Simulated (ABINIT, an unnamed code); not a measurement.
# BaZrO3 (Pm-3m): response to strain, field and displacements, part 2 of 4

Aim: elastic and dielectric response of BaZrO3 (Pm-3m).

ABINIT 10.8.3; DFT LDA, scalar-relativistic, plane waves, PseudoDojo norm-conserving pseudopotentials.

So far. Step 3 (Relaxation): The volume changes by -2.9 % in this run and stands -2.9 % from the first cell. The relaxed cell has a = 4.150 Å (conventional setting).

**6. Zone-centre response**

The derivative of the wavefunctions by k comes first, since the response to a field is built on it; then the field and the displacements that symmetry doesn't supply are solved at q = 0. Strain perturbations add the elastic tensor; with an inversion centre the piezoelectric one vanishes.

It reads the wavefunctions written in step 4.

Contents of dfpt_gamma.abi:

```
ndtset 2

# common to the responses
getwfk_filepath "gso_WFK"
kptopt 2
nqpt 1
qpt 0.0 0.0 0.0
asr 0
chneut 0

# d/dk
rfelfd1 2
rfdir1 1 1 1
iscf1 -3
tolwfr1 1.0d-20

# displacements, field, strain
rfphon2 1
rfatpol2 1 5
rfdir2 1 1 1
rfelfd2 3
getddk2 1
rfstrs2 3
tolvrs2 1.0d-10
prtwf2 0

# basis, mesh and filling
ecut 44.0
ecutsm 3.0
ngkpt 6 6 6
nshiftk 1
shiftk 0.5 0.5 0.5
istwfk *1
occopt 1
nband 20
nstep 100
diemac 9.0
prtebands 0
prtgsr 0
useylm 1

# cell and atoms
acell 7.841826724 7.841826724 7.841826724
rprim 
    1.0 0.0 0.0
    0.0 1.0 0.0
    0.0 0.0 1.0
ntypat 3
znucl 56 40 8
natom 5
typat 1 2 3 3 3
xred 
    0.0 0.0 0.0
    0.5 0.5 0.5
    0.0 0.5 0.5
    0.5 0.0 0.5
    0.5 0.5 0.0
pp_dirpath "./pseudo"
pseudos "Ba.upf, Zr.upf, O.upf"
```

Started as:

```console
OMP_NUM_THREADS=1 mpirun -n 16 abinit dfpt_gamma.abi > dfpt_gamma.log
```

Numbers of over 12 decimals in the logs are rounded to 6 here.

dfpt_gamma.abo, the main output file:

```text
[banners, grids, parts of the stress and lines that vanish by symmetry left out]
- input  file    -> dfpt_gamma.abi
- output file    -> dfpt_gamma.abo
- root for input  files -> dfpt_gammai
[...]
DATASET    1 : space group Pm -3 m (#221); Bravais cP (primitive cubic)
[...]
nfft =      110592          nkpt =         108
[...]
DATASET    2 : space group Pm -3 m (#221); Bravais cP (primitive cubic)
[...]
nfft =      110592          nkpt =         108
[...]
== DATASET  1 ==================================================================
[...]
cutoff_energies: {ecut:  44.0, pawecutdg:  -1.0, }
[...]
-  8.00000   6.00000  201201                  znucl, zion, pspdat
[...]
Perturbation : derivative vs k along direction   1
[...]
-ETOT  1  -26.493773081213     -2.649E+01 2.908E-01 0.000E+00
 ETOT  2  -26.664487106555     -1.707E-01 6.551E-03 0.000E+00
 ETOT  3  -26.670073476936     -5.586E-03 3.495E-04 0.000E+00
 ETOT  4  -26.670349459443     -2.760E-04 2.066E-05 0.000E+00
 ETOT  5  -26.670366176587     -1.672E-05 2.224E-06 0.000E+00
[...]
At SCF step   20   max residual=  9.99E-21 < tolwfr=  1.00E-20 =>converged.
[...]
Perturbation : derivative vs k along direction   2
[...]
-ETOT  1  -26.492717967599     -2.649E+01 2.908E-01 0.000E+00
[...]
At SCF step   20   max residual=  9.99E-21 < tolwfr=  1.00E-20 =>converged.
[...]
Perturbation : derivative vs k along direction   3
[...]
-ETOT  1  -26.493773129031     -2.649E+01 2.908E-01 0.000E+00
[...]
At SCF step   20   max residual=  9.99E-21 < tolwfr=  1.00E-20 =>converged.
[...]
1        1       0.7881986120    0.0000000000
     1        2       0.0000000000    0.0000000000
     1        3       0.0000000000    0.0000000000
     2        1       0.0000000000    0.0000000000
     2        2       0.7881986120   -0.0000000000
     2        3       0.0000000000    0.0000000000
     3        1       0.0000000000    0.0000000000
     3        2       0.0000000000    0.0000000000
     3        3       0.7881986120   -0.0000000000
[...]
== DATASET  2 ==================================================================
[...]
cutoff_energies: {ecut:  44.0, pawecutdg:  -1.0, }
[...]
Perturbation : displacement of atom   1   along direction   1
[...]
-ETOT  1   2.895506     -7.971E+02 1.814E+00 1.929E+03
[...]
At SCF step    9       vres2   =  6.93E-11 < tolvrs=  1.00E-10 =>converged.
[...]
Perturbation : displacement of atom   2   along direction   1
[...]
-ETOT  1   9.416767     -2.661E+03 1.218E+01 1.479E+03
[...]
At SCF step   13       vres2   =  1.58E-12 < tolvrs=  1.00E-10 =>converged.
[...]
Perturbation : displacement of atom   3   along direction   1
[...]
-ETOT  1   18.472949404847     -3.767E+03 3.939E+00 1.553E+04
[...]
At SCF step   12       vres2   =  5.43E-12 < tolvrs=  1.00E-10 =>converged.
[...]
Perturbation : displacement of atom   3   along direction   2
[...]
-ETOT  1   7.083251     -3.682E+03 1.404E+00 8.449E+03
[...]
At SCF step   12       vres2   =  3.83E-11 < tolvrs=  1.00E-10 =>converged.
[...]
Perturbation : homogeneous electric field along direction   1
[...]
-ETOT  1  -91.736354526633     -9.174E+01 1.082E+00 7.819E+03
[...]
-ETOT  1   32.855052271093     -9.849E+01 2.887E-01 6.236E+04
[...]
-ETOT  1   32.850111679061     -9.850E+01 2.887E-01 6.236E+04
[...]
-ETOT  1   32.855050853005     -9.849E+01 2.887E-01 6.236E+04
[...]
-ETOT  1   3.193542     -6.017E+01 7.792E-02 6.151E+03
[...]
-ETOT  1   3.194029     -6.017E+01 7.792E-02 6.151E+03
[...]
At SCF step   10       vres2   =  8.07E-11 < tolvrs=  1.00E-10 =>converged.
[...]
-ETOT  1   3.193542     -6.017E+01 7.792E-02 6.151E+03
[...]
ETOT  9   1.464283     -2.723E-10 8.271E-11 2.833E-10
 ETOT 10   1.464283     -1.828E-11 1.102E-11 6.143E-11
 At SCF step   10       vres2   =  6.14E-11 < tolvrs=  1.00E-10 =>converged.
[...]
Dielectric tensor, in cartesian coordinates,
[...]
1    7   1    7         4.8861563682        -0.0000000000
   1    7   2    7        -0.0000000000        -0.0000000000
   1    7   3    7        -0.0000000000        -0.0000000000
   2    7   1    7        -0.0000000000        -0.0000000000
   2    7   2    7         4.8861563682        -0.0000000000
   2    7   3    7        -0.0000000000        -0.0000000000
   3    7   1    7        -0.0000000000        -0.0000000000
   3    7   2    7        -0.0000000000        -0.0000000000
   3    7   3    7         4.8861563682        -0.0000000000
  Effective charges, in cartesian coordinates,
[...]
1    1   1    7         2.7353951961         0.0000000000
   2    1   1    7         0.0000000000         0.0000000000
   3    1   1    7         0.0000000000         0.0000000000
   1    2   1    7         6.1067838072         0.0000000000
   2    2   1    7         0.0000000000         0.0000000000
[...]
Effective charges, in cartesian coordinates,
[...]
Rigid-atom elastic tensor , in cartesian coordinates,
[...]
2    3   1    9        -0.0000000000         0.0000000000
   2    3   2    9        -0.0000000000         0.0000000000
   2    3   3    9        -0.0000000000         0.0000000000
   3    3   1    8         0.0000000000         0.0000000000
   3    3   2    8        -0.0000000000         0.0000000000
   3    3   3    8         0.0000000000         0.0000000000
[...]
Rigid-atom proper piezoelectric tensor, in cartesian coordinates,
[...]
3    7   2    9         0.0000000000         0.0000000000
   3    7   3    9         0.0000000000         0.0000000000
  Phonon wavevector (reduced coordinates) :  0.00000  0.00000  0.00000
 Phonon energies in Hartree :
[...]
Phonon frequencies in cm-1    :
-  4.912600E-01  4.912602E-01  4.912609E-01  9.801186E+01  9.801186E+01
-  9.801186E+01  1.740111E+02  1.740111E+02  1.740111E+02  1.956294E+02
-  1.956294E+02  1.956294E+02  5.245436E+02  5.245436E+02  5.245436E+02
  Phonon at Gamma, with non-analyticity in the
[...]
Phonon energies in Hartree :
[...]
Phonon frequencies in cm-1    :
-  4.912600E-01  4.912602E-01  4.949339E-01  9.801186E+01  9.801186E+01
[...]
Phonon at Gamma, with non-analyticity in the
[...]
Phonon energies in Hartree :
[...]
Phonon frequencies in cm-1    :
[...]
Phonon at Gamma, with non-analyticity in the
[...]
Phonon energies in Hartree :
[...]
Phonon frequencies in cm-1    :
[...]
-  1.377961E+02  1.740111E+02  1.740111E+02  1.740111E+02  1.956294E+02
-  1.956294E+02  3.661355E+02  5.245436E+02  5.245436E+02  7.135648E+02
[...]
fcart2     0.0000000000E+00  0.0000000000E+00  0.0000000000E+00
           strten2     0.0000000000E+00  0.0000000000E+00  0.0000000000E+00
================================================================================
```

Numbers from this step:

```yaml
miss_of_the_charge_sum_rule: 0.008963 e
largest_acoustic_frequency_at_the_zone_centre_before_the_sum_rule: 0.49 cm⁻¹
highest_optical_zone_centre_mode_no_lo_to_term: 524.5 cm⁻¹
lowest_optical_zone_centre_mode: 98.01 cm⁻¹
mean_high_frequency_dielectric_constant: 4.886
largest_born_charge_in_size_third_of_the_trace: 6.107 e
```

Born charge (rows field, columns displacement), before the sum rule (e), principal values of the symmetric part by kind of site:

```tsv
atom	atoms with these values	low	middle	high	mean
Ba1	1	2.74	2.74	2.74	2.74
Zr2	1	6.11	6.11	6.11	6.11
O3	3	-4.79	-2.02	-2.02	-2.94
```

In full for O3:

```
-4.79  0.00  0.00
 0.00 -2.02  0.00
 0.00  0.00 -2.02
```

High-frequency dielectric tensor:

```
4.89 0.00 0.00
0.00 4.89 0.00
0.00 0.00 4.89
```

The acoustic modes at Γ come out as far as 0.5 cm⁻¹ from zero, where they should vanish, a small numerical error; the Born charges miss their sum rule by 0.0090 e, which is good.

**7. Zone-centre analysis**

anaddb reads the merged derivatives, imposes the acoustic sum rule and charge neutrality, and adds the LO-TO term along chosen directions. Relaxed-ion constants follow from the clamped ones, the internal strain and the force constants.

Contents of anaddb.abi:

```
ddb_filepath "gamma_DDB"
output_file "anaddb.abo"
outdata_prefix "anaddb"
asr 1
chneut 1
enunit 2
eivec 1
nph1l 1
qph1l 0.0 0.0 0.0 1.0
dieflag 3
nph2l 3
qph2l 
    1.0 0.0 0.0 0.0
    0.0 0.0 1.0 0.0
    1.0 1.0 1.0 0.0
elaflag 3
instrflag 1
```

Contents of mrgddb.in:

```
gamma_DDB
merged
2
dfpt_gammao_DS2_DDB
gso_DDB
```

Started as:

```console
mrgddb < mrgddb.in > mrgddb.log
OMP_NUM_THREADS=1 anaddb anaddb.abi > anaddb.log
```

anaddb.abo, the main output file:

```text
[banners, grids, parts of the stress and lines that vanish by symmetry left out]
-outvars_anaddb: echo values of input variables ----------------------

 Flags :
[...]
Dielectric Tensor and Effective Charges
[...]
Effective charge tensors after
[...]
Phonon wavevector (reduced coordinates) :  0.00000  0.00000  0.00000
 Phonon energies in Hartree :
[...]
Phonon energies in meV     :
-  0.000000E+00  0.000000E+00  0.000000E+00  1.215157E+01  1.215157E+01
-  1.215157E+01  2.157428E+01  2.157428E+01  2.157428E+01  2.425484E+01
-  2.425484E+01  2.425484E+01  6.503488E+01  6.503488E+01  6.503488E+01
 Phonon frequencies in cm-1    :
-  0.000000E+00  0.000000E+00  0.000000E+00  9.800903E+01  9.800903E+01
-  9.800903E+01  1.740083E+02  1.740083E+02  1.740083E+02  1.956285E+02
-  1.956285E+02  1.956285E+02  5.245417E+02  5.245417E+02  5.245417E+02
 Phonon frequencies in Thz     :
-  0.000000E+00  0.000000E+00  0.000000E+00  2.938237E+00  2.938237E+00
-  2.938237E+00  5.216639E+00  5.216639E+00  5.216639E+00  5.864794E+00
-  5.864794E+00  5.864794E+00  1.572536E+01  1.572536E+01  1.572536E+01
 Phonon energies in Kelvin  :
-  0.000000E+00  0.000000E+00  0.000000E+00  1.410131E+02  1.410131E+02
-  1.410131E+02  2.503592E+02  2.503592E+02  2.503592E+02  2.814657E+02
-  2.814657E+02  2.814657E+02  7.546984E+02  7.546984E+02  7.546984E+02
[...]
-  1  0.00000000E+00  0.00000000E+00 -1.40842608E-03
-     0.00000000E+00  0.00000000E+00  0.00000000E+00
-  2  0.00000000E+00  0.00000000E+00 -1.40842439E-03
-     0.00000000E+00  0.00000000E+00  0.00000000E+00
-  3  0.00000000E+00  0.00000000E+00 -1.40842329E-03
-     0.00000000E+00  0.00000000E+00  0.00000000E+00
-  4  0.00000000E+00  0.00000000E+00 -1.40842329E-03
-     0.00000000E+00  0.00000000E+00  0.00000000E+00
-  5  0.00000000E+00  0.00000000E+00 -1.40842376E-03
-     0.00000000E+00  0.00000000E+00  0.00000000E+00
[...]
-  1  0.00000000E+00 -1.40842608E-03  0.00000000E+00
-     0.00000000E+00  0.00000000E+00  0.00000000E+00
-  2  0.00000000E+00 -1.40842439E-03  0.00000000E+00
-     0.00000000E+00  0.00000000E+00  0.00000000E+00
-  3  0.00000000E+00 -1.40842329E-03  0.00000000E+00
-     0.00000000E+00  0.00000000E+00  0.00000000E+00
-  4  0.00000000E+00 -1.40842376E-03  0.00000000E+00
-     0.00000000E+00  0.00000000E+00  0.00000000E+00
-  5  0.00000000E+00 -1.40842329E-03  0.00000000E+00
-     0.00000000E+00  0.00000000E+00  0.00000000E+00
[...]
-  1  1.40842608E-03  0.00000000E+00  0.00000000E+00
-     0.00000000E+00  0.00000000E+00  0.00000000E+00
-  2  1.40842439E-03  0.00000000E+00  0.00000000E+00
-     0.00000000E+00  0.00000000E+00  0.00000000E+00
-  3  1.40842376E-03  0.00000000E+00  0.00000000E+00
-     0.00000000E+00  0.00000000E+00  0.00000000E+00
-  4  1.40842329E-03  0.00000000E+00  0.00000000E+00
-     0.00000000E+00  0.00000000E+00  0.00000000E+00
[...]
-  5  1.39251309E-03  0.00000000E+00  0.00000000E+00
-     0.00000000E+00  0.00000000E+00  0.00000000E+00
[...]
-     1          0.000000    -0.000000    -0.000004     0.000004
-     2          0.000000    -0.000004     0.000000     0.000004
[...]
-   1     Real    0.0000E+00  0.0000E+00  0.0000E+00  0.0000E+00  0.0000E+00  0.0000E+00  0.0000E+00
[...]
-   2     Real    0.0000E+00  0.0000E+00  0.0000E+00  0.0000E+00  0.0000E+00  0.0000E+00  0.0000E+00
[...]
-   3     Real    0.0000E+00  0.0000E+00  0.0000E+00  0.0000E+00  0.0000E+00  0.0000E+00  0.0000E+00
[...]
-   4     Real    0.0000E+00  1.4846E-13  2.9868E-04  0.0000E+00 -2.6169E-10  6.6589E-09  2.9868E-04
[...]
-   5     Real    0.0000E+00  2.9868E-04  1.4846E-13  1.6420E-09 -3.6608E-14 -6.6589E-09  2.9868E-04
[...]
-   6     Real    2.9868E-04  0.0000E+00  0.0000E+00 -1.6420E-09  2.6173E-10  0.0000E+00  2.9868E-04
[...]
-   7     Real    0.0000E+00  0.0000E+00  0.0000E+00  0.0000E+00  0.0000E+00  0.0000E+00  0.0000E+00
[...]
-   8     Real    0.0000E+00  0.0000E+00  0.0000E+00  0.0000E+00  0.0000E+00  0.0000E+00  0.0000E+00
[...]
-   9     Real    0.0000E+00  0.0000E+00  0.0000E+00  0.0000E+00  0.0000E+00  0.0000E+00  0.0000E+00
[...]
-  10     Real    0.0000E+00  5.0838E-14  4.9896E-04  1.5722E-14  1.5576E-09  5.0365E-09  4.9896E-04
[...]
-  11     Real    0.0000E+00  4.9896E-04  5.0838E-14 -1.8252E-09  1.8424E-14 -5.0365E-09  4.9896E-04
[...]
-  12     Real    4.9896E-04  0.0000E+00  0.0000E+00  1.8252E-09 -1.5576E-09  0.0000E+00  4.9896E-04
[...]
-  13     Real    0.0000E+00  0.0000E+00  5.2362E-04  0.0000E+00  0.0000E+00  0.0000E+00  5.2362E-04
[...]
-  14     Real    0.0000E+00  5.2362E-04  0.0000E+00 -1.3104E-09  0.0000E+00  0.0000E+00  5.2362E-04
[...]
-  15     Real    5.2362E-04  0.0000E+00  0.0000E+00  1.3104E-09  0.0000E+00  0.0000E+00  5.2362E-04
[...]
Phonon at Gamma, with non-analyticity in the
[...]
Phonon energies in Hartree :
[...]
Phonon energies in meV     :
[...]
Phonon frequencies in cm-1    :
[...]
Phonon frequencies in Thz     :
[...]
Phonon energies in Kelvin  :
[...]
-  1.982832E+02  2.503592E+02  2.503592E+02  2.503592E+02  2.814657E+02
-  2.814657E+02  5.268922E+02  7.546984E+02  7.546984E+02  1.026836E+03
[...]
-  1  0.00000000E+00  0.00000000E+00 -1.40842608E-03
-     0.00000000E+00  0.00000000E+00  0.00000000E+00
-  2  0.00000000E+00  0.00000000E+00 -1.40842439E-03
-     0.00000000E+00  0.00000000E+00  0.00000000E+00
-  3  0.00000000E+00  0.00000000E+00 -1.40842329E-03
-     0.00000000E+00  0.00000000E+00  0.00000000E+00
-  4  0.00000000E+00  0.00000000E+00 -1.40842329E-03
-     0.00000000E+00  0.00000000E+00  0.00000000E+00
-  5  0.00000000E+00  0.00000000E+00 -1.40842376E-03
-     0.00000000E+00  0.00000000E+00  0.00000000E+00
[...]
Phonon at Gamma, with non-analyticity in the
[...]
Phonon energies in Hartree :
[...]
Phonon energies in meV     :
-  0.000000E+00  0.000000E+00  0.000000E+00  1.215157E+01  1.215157E+01
-  1.708672E+01  2.157428E+01  2.157428E+01  2.157428E+01  2.425484E+01
-  2.425484E+01  4.540406E+01  6.503488E+01  6.503488E+01  8.848588E+01
 Phonon frequencies in cm-1    :
-  0.000000E+00  0.000000E+00  0.000000E+00  9.800903E+01  9.800903E+01
[...]
Phonon frequencies in Thz     :
[...]
Phonon energies in Kelvin  :
[...]
Phonon at Gamma, with non-analyticity in the
[...]
Phonon energies in Hartree :
[...]
Phonon energies in meV     :
[...]
Phonon frequencies in cm-1    :
[...]
Phonon frequencies in Thz     :
[...]
Phonon energies in Kelvin  :
[...]
-  1.982832E+02  2.503592E+02  2.503592E+02  2.503592E+02  2.814657E+02
-  2.814657E+02  5.268922E+02  7.546984E+02  7.546984E+02  1.026836E+03
[...]
-  4  1.11882805E-03  2.86701627E-03 -3.84159367E-04
-     0.00000000E+00  0.00000000E+00  0.00000000E+00
-  5  1.11882805E-03 -7.34668687E-04  1.49916714E-03
-     0.00000000E+00  0.00000000E+00  0.00000000E+00
[...]
Direction                     Dielectric constant
[...]
Elastic Tensor (clamped ion) (unit:10^2GP):
[...]
Elastic Tensor (relaxed ion) (unit:10^2GP):
[...]
0.0000000  -0.0000000   0.0000000  -0.0000000   1.1193573   0.0000000
   0.0000000   0.0000000  -0.0000000  -0.0000000   0.0000000   1.1193574
-
```

Numbers from this step:

```
mean static dielectric constant      : 62.67
highest mode moved by the LO-TO term : 713.7 cm⁻¹
```

No LO-TO term; unit eigenvectors of the mass-weighted matrix, from anaddb's displacements. Modes at Γ, with each element's share of the kinetic energy:

```tsv
mode	frequency (cm⁻¹)	symmetry	Ba %	Zr %	O %
1	0.0	acoustic	50	33	17
2	0.0	acoustic	50	33	17
3	0.0	acoustic	50	33	17
4	98.0	T1u	42	9	49
5	98.0	T1u	42	9	49
6	98.0	T1u	42	9	49
7	174.0	T2u	0	0	100
8	174.0	T2u	0	0	100
9	174.0	T2u	0	0	100
10	195.6	T1u	8	55	37
11	195.6	T1u	8	55	37
12	195.6	T1u	8	55	37
13	524.5	T1u	0	2	97
14	524.5	T1u	0	2	97
15	524.5	T1u	0	2	97
```

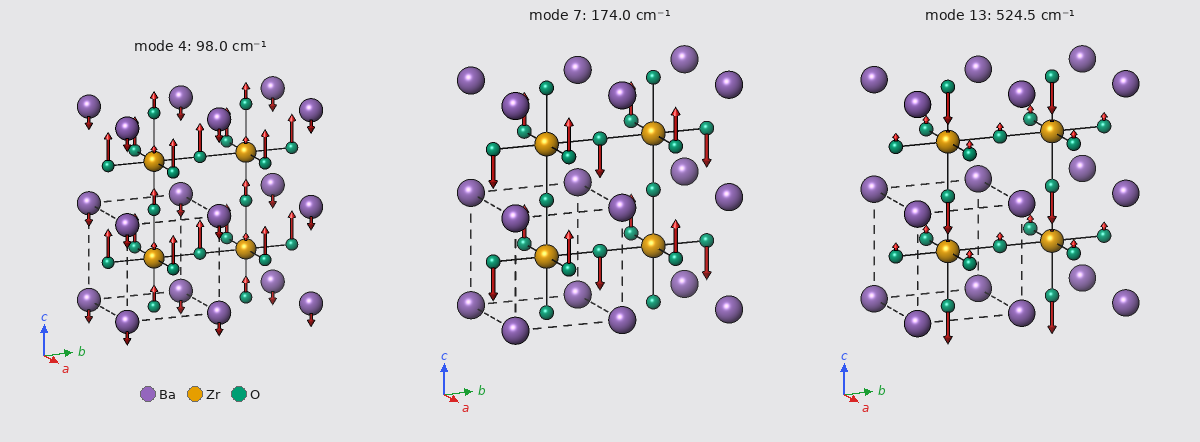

Displacement patterns of modes 4, 7 and 13 at Γ; arrows are exaggerated. 1×2×2 cells are drawn. Some periodic images of atoms are drawn too.

Trace of the oscillator strength, degenerate modes summed. Lines of the infrared spectrum (strongest = 100):

```tsv
position (cm⁻¹)	lines merged	IR intensity, relative
98	3	57
174	3	0.0
196	3	95
524	3	100
```

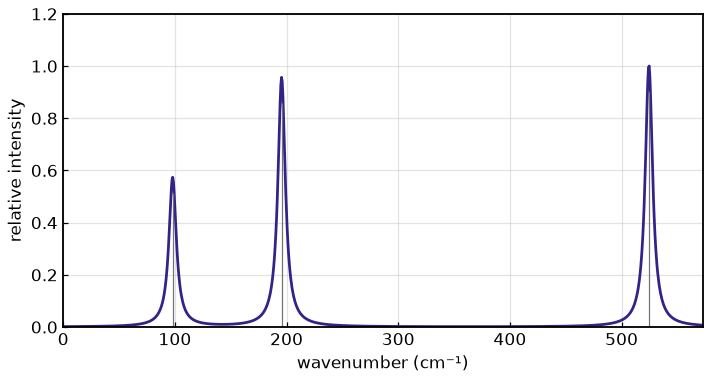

The infrared spectrum, broadened with Lorentzians of width 8 cm⁻¹; bars mark the lines.

Static dielectric tensor (ions relaxed, fixed cell):

```
62.67  0.00  0.00
 0.00 62.67  0.00
 0.00  0.00 62.67
```

C, clamped ions (GPa):

```
350.3  87.3  87.3   0.0   0.0   0.0
 87.3 350.3  87.3   0.0   0.0   0.0
 87.3  87.3 350.3   0.0   0.0   0.0
  0.0   0.0   0.0  89.3   0.0   0.0
  0.0   0.0   0.0   0.0  89.3   0.0
  0.0   0.0   0.0   0.0   0.0  89.3
```

C, relaxed ions (GPa):

```
350.3  87.3  87.3   0.0   0.0   0.0
 87.3 350.3  87.3   0.0   0.0   0.0
 87.3  87.3 350.3   0.0   0.0   0.0
  0.0   0.0   0.0  89.3   0.0   0.0
  0.0   0.0   0.0   0.0  89.3   0.0
  0.0   0.0   0.0   0.0   0.0  89.3
```

The rule moves no optical mode by more than 0.1 cm⁻¹.

(Part 2 of 4 ends here.)

[Host names and launcher messages were left out of these logs when they were recorded.]

[Logs are printed without paths, hosts, clocks, repeated set-up lines and the standing remarks that a program may print on its own settings, such as how far it seeks lower states.]

[Hosts, paths, dates, database ids (printed as entryN), source tags and the programs' standing remarks are cut or masked in the printed files.]
